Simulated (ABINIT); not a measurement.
# The band structure of SiC

Moissanite (SiC) (space group P6₃mc, No. 186); a = 3.076 Å and c = 5.048 Å. These bands were taken from an LDA calculation by ABINIT (a plane-wave cutoff of 1007 eV). Dots are the computed points. Zero is the top of the valence band.

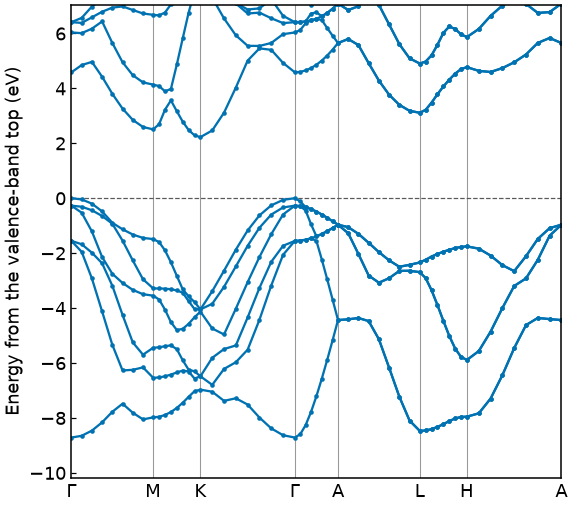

**Where on the path is the highest filled state?** At Γ.

**Where does the lowest empty state lie?** At K.

**Is the gap on this path direct, and how large is it?** Indirect, 2.22 eV; the smallest vertical gap is 3.99 eV.

LDA as a rule gives too small a gap, so the measured one is probably larger.

Measured cost of this study's runs, whether or not they are used above (ABINIT, LDA, SiC, 4 atoms, cutoff 37 Ha), all on 4 MPI ranks of Arm Neoverse V2, shared host:

| run | k-mesh | wall time |
| --- | --- | --- |
| SCF | 6×6×4 | 6.3 s |
| bands | – | 10 s |

Each time is that of one step. Some steps read the files of earlier runs, which need not all be listed here.
